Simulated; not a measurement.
# Run report: TiC (charge −6), single-point calculation

System: TiC (Fm-3m, 2 atoms in the cell, total charge −6).
Method: DFT, PBE, plane waves, PAW, no spin polarisation.

The structure derives from an entry of the Crystallography Open Database. Some settings of this run were made unusual or wrong on purpose.

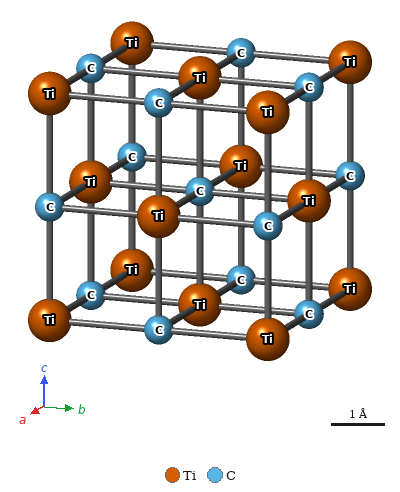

**Figure 1.** The structure (ball-and-stick view of the cell 4 times as large as that of the calculation, set on its symmetry axes, seen slightly off an axis). An atom can appear more than once, as a periodic image.

Input
```yaml
crystal:
  lattice:
    - [0.0, 2.2206230637, 2.2206230637]
    - [2.2206230637, 0.0, 2.2206230637]
    - [2.2206230637, 2.2206230637, 0.0]
  atoms:
    - { symbol: Ti, position: [0.0, 0.0, 0.0] }
    - { symbol: C, position: [0.5, 0.5, 0.5] }
basis:
  ecutwfc: 420
kpoints:
  mp_grid: { grid: [24, 24, 24] }
hamiltonian:
  xc: pbe
scf:
  occupations: { method: gaussian, width: 0.15 }
  max_iter: 60
output:
  forces: true
  eigenvalues: true
  stress: true
total_charge: -6
```

Run on 2 threads of Intel Xeon (Sapphire Rapids), 32 GiB of memory available, shared host.

Run as:
```bash
dft run input.yaml --threads 2 --pin off --max-ram 5120MiB --backend cpu --events-out ev --progress --plain --runs-dir out
```

The program's output
```
Engine: dft, x86_64-unknown-linux-gnu
Pseudopotentials: kind: paw
Pseudopotential: Ti, paw, valence charge 12, recommended cutoff 420 eV (normal), Ti.paw
Pseudopotential: C, paw, valence charge 4, recommended cutoff 420 eV (normal), C.paw
Functional definition: PBE
  parameter kappa = 0.804
  parameter beta = 0.06672455060314922
  exchange = pbe_x(kappa = kappa, mu = beta*pi^2/3)
  correlation = pbe_c(beta = beta)
Crystal: 2 atoms, lattice volume = 21.901 Å³
Basis set: ecut = 420 eV, 411 PW (Γ), exchange–correlation on 48×48×48 points (8 copies of the dense FFT grid, shifted against one another)
Bands: 15, of which v1, the nominal top of the filled ones, is band 11 counted from 1 (10 counted from 0)
Symmetry: 48 space group operations
Space group: Fm-3m (ITA 225), of the structure as read, at distance tolerance 2.8e-5 Å
k-points: 413 of 13824
Non-local potential: Ti, projectors of the file, l = 0: 3, l = 1: 2, l = 2: 3, l = 3: 1
Non-local potential: C, projectors of the file, l = 0: 2, l = 1: 2, l = 2: 1
PAW form: soft (Blöchl's): semilocal exchange-correlation on the pseudo side does not see the compensation charge
PAW one-centre angular grid: Ti, 590 points (default); XC on 64 Gauss nodes
PAW one-centre angular grid: C, 110 points (default); XC on 64 Gauss nodes
Initial density: superposition of atomic densities (neutral atoms scaled as one to the charged cell's electrons: chi_scale 0, normalization atom), corrected by the library's trained network
Initial wavefunctions: pseudopotential atomic-orbital guess
Functional: x = pbe(κ = 0.804, μ = 0.2195149727645171), c = pbe(β = 0.06672455060314922)
SCF iter   1: F=—  HF=-2716.003819 eV  |F-HF|=—  |Δ(HF+E_count)|=         —  Δρ=9.51e-1  dr2=1.97e2  ethr=1.77e-3  ⟨swp⟩=4.5  Hψ=61087  notcnv=0  defer=67
automatic band count: the SCF goes on with 19 bands, as 15 were too few: the levels above may hold too much charge
preconditioner: auto → none  [metal: Δε(μ)=0.006 eV  Ē_g=22.674 eV  σ=0.150 eV  W_gap=0.02  n_scr=8 (ndim 8)  ℏωp=35.5 eV  f_vac=0.000  D(μ)=0.74/eV (n_scr^D=8)  sad-step TF]
SCF iter   2: F=—  HF=-2651.069304 eV  |F-HF|=—  |Δ(HF+E_count)|=    6.49e1  Δρ=3.20e-1  dr2=2.41e1  ethr=1.77e-3  ⟨swp⟩=5.2  Hψ=27328  notcnv=0  defer=688
SCF iter   3: F=—  HF=-2648.982366 eV  |F-HF|=—  |Δ(HF+E_count)|=    2.09e0  Δρ=1.66e-1  dr2=6.79e0  ethr=1.77e-3  ⟨swp⟩=4.5  Hψ=25525  notcnv=0  defer=704
SCF iter   4: F=—  HF=-2648.711908 eV  |F-HF|=—  |Δ(HF+E_count)|=   2.70e-1  Δρ=3.60e-2  dr2=3.43e-1  ethr=1.77e-3  ⟨swp⟩=3.6  Hψ=21056  notcnv=0  defer=702
SCF iter   5: F=—  HF=-2648.712429 eV  |F-HF|=—  |Δ(HF+E_count)|=   5.21e-4  Δρ=2.48e-2  dr2=1.67e-1  ethr=1.56e-3  ⟨swp⟩=2.0  Hψ=13403  notcnv=0  defer=684
SCF iter   6: F=—  HF=-2648.680429 eV  |F-HF|=—  |Δ(HF+E_count)|=   3.20e-2  Δρ=5.08e-3  dr2=7.29e-3  ethr=7.57e-4  ⟨swp⟩=2.1  Hψ=10367  notcnv=0  defer=684
SCF iter   7: F=—  HF=-2648.679074 eV  |F-HF|=—  |Δ(HF+E_count)|=   1.35e-3  Δρ=2.40e-4  dr2=7.25e-6  ethr=3.31e-5  ⟨swp⟩=2.1  Hψ=8575  notcnv=0  defer=684
SCF iter   8: F=—  HF=-2648.679081 eV  |F-HF|=—  |Δ(HF+E_count)|=   6.80e-6  Δρ=1.31e-4  dr2=4.59e-6  ethr=3.30e-8  ⟨swp⟩=2.0  Hψ=11642  notcnv=0  defer=684
SCF iter   9: F=—  HF=-2648.679081 eV  |F-HF|=—  |Δ(HF+E_count)|=   7.20e-7  Δρ=7.32e-5  dr2=1.41e-6  ethr=2.09e-8  ⟨swp⟩=1.0  Hψ=7177  notcnv=0  defer=684
SCF iter  10: F=-2648.679080 eV  HF=-2648.679080 eV  |F-HF|=1.99e-8  |Δ(HF+E_count)|=   3.00e-7  Δρ=8.77e-6  dr2=2.11e-8  ethr=4.55e-10  ⟨swp⟩=7.9  Hψ=42089  notcnv=0
SCF 1 converged in 10 iterations: F = -2648.679080 eV  dr2 = 2.11e-8
  greatest PAW one-centre occupation: 1.017 electrons in one spin orbital (limit 2), on the Ti atom at site 0 (counted from 0), in its partial waves of l = 1
```

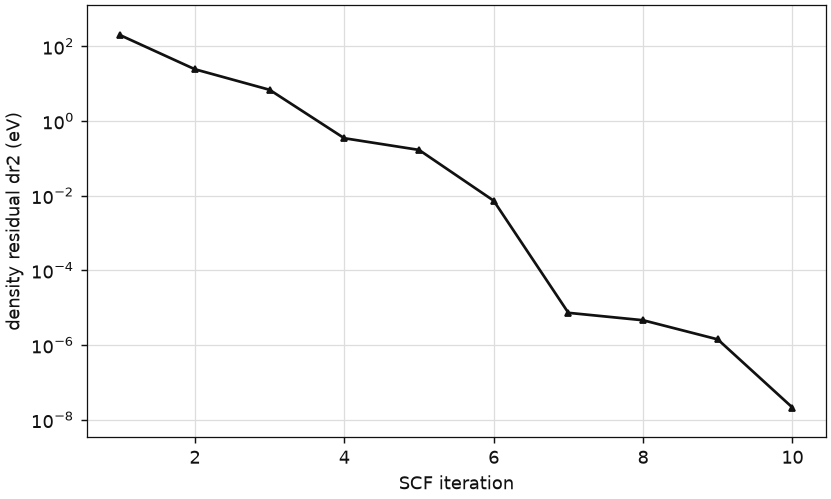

**Figure 2.** Convergence of the self-consistent field: density residual dr2 against the SCF iteration. The residual falls at every step.

```
SCF converged after 10 iterations
Free energy (F): -2648.679080 eV
Harris-Foulkes:  -2648.679080 eV  (|F-HF|=1.99e-8)
Internal energy: -2648.654503 eV  (E = F + TS)
E sigma→0 (E₀):  -2648.666791 eV
Entropy (-TS):   -0.024578 eV (-12.289 meV/atom)
Fermi energy:    20.011896 eV
--- Per-component energies (eV) ---
  E_band       = 9.032851
  E_kinetic    = 519.339670
  E_local      = -890.583115  (includes V_loc(G=0)·N_el)
  E_nonlocal   = 71.296671
  E_hartree    = 401.262436
  E_xc         = -216.075413
  E_vxc        = -274.220888  (∫ρ·V_xc dr)
  E_paw        = -1175.078971  (= ΣΔE_a)
  E_vpaw       = -219.329728  (= ΣTr[D̂ρ^β])
  E_aug_tail   = 0.000130  (compensation charges beyond the density's cutoff)
  E_ewald      = -1358.815911
  E_smearing   = -0.024578  (= −TS)
  E_closure    = 0.000000  (closes the sum)
  E_deformation_potential = -140.789994  (in the stress; not in F)
  Σ components = -2648.679080   (vs F -2648.679080, Δ=0.00e0)
--- Forces (eV/Å), atoms counted from 1 ---
  atom   1  Ti    -0.00000000     0.00000000    -0.00000000
  atom   2  C      0.00000000    -0.00000000    -0.00000000
  max |Σ_I F_I| component: 4.57e-30 eV/Å
--- Stress (GPa, compression-positive) ---
     -237.262946       0.000000       0.000000
        0.000000    -237.262946       0.000000
       -0.000000      -0.000000    -237.262946
  P = ⅓ Tr σ = -237.2629 GPa (-2372.629 kbar)
--- Band table (eV; the first three rows and the last of 413) ---
  k-point 0: bands = ["-37.3692", "-13.8917", "-13.8917", "-13.8917", "-0.6880", "13.6254", "13.6254", "13.6254", "15.2106", "15.2106", "15.2106", "17.5822", "17.5822", "20.6616", "22.7311", "33.1881", "33.1881", "33.1881", "37.5529"]
  k-point 1: bands = ["-37.3675", "-13.9076", "-13.8930", "-13.8930", "-0.6425", "13.3436", "13.4758", "13.4758", "15.2965", "15.2965", "15.3451", "17.7282", "17.7282", "20.7531", "22.8768", "32.9468", "33.0914", "33.0914", "37.1983"]
  k-point 2: bands = ["-37.3624", "-13.9536", "-13.8966", "-13.8966", "-0.5076", "12.7036", "13.1154", "13.1154", "15.5002", "15.5002", "15.5741", "18.1299", "18.1299", "21.0096", "23.2883", "32.3575", "32.7843", "32.7843", "36.6235"]
  k-point 412: bands = ["-37.2330", "-14.3885", "-14.3885", "-14.1823", "2.7796", "8.7912", "8.7912", "9.7517", "17.0979", "17.0979", "20.3883", "20.7161", "21.7754", "26.2288", "26.2288", "26.9114", "28.4798", "33.3735", "33.3735"]
```

What the run reported

| quantity | value |
| --- | --- |
| outcome | converged |
| space group (tolerance 0.01 Å) | Fm-3m (225) |
| electrons treated | 22 |
| free energy | −2648.6791 eV |
| Fermi energy | 20.012 eV |
| gap on the k-point mesh | none (metallic) |
| pressure | −237.26 GPa |
| largest force (length of the vector) | under 0.001 eV/Å |
| wall time | 5 s (CPU time 9.6 s) |
| peak memory | 0.49 GiB |

What went wrong

A setting was made wrong on purpose: a charge that the system can't hold (`total_charge`). The cell cannot bind or give up so many electrons; the background charge dominates. The run converged all the same; its numbers are those of the faulty input and shouldn't be used. The cell is charged and computed with a neutralising background, so its energy and pressure depend on the cell and aren't those of a real crystal.
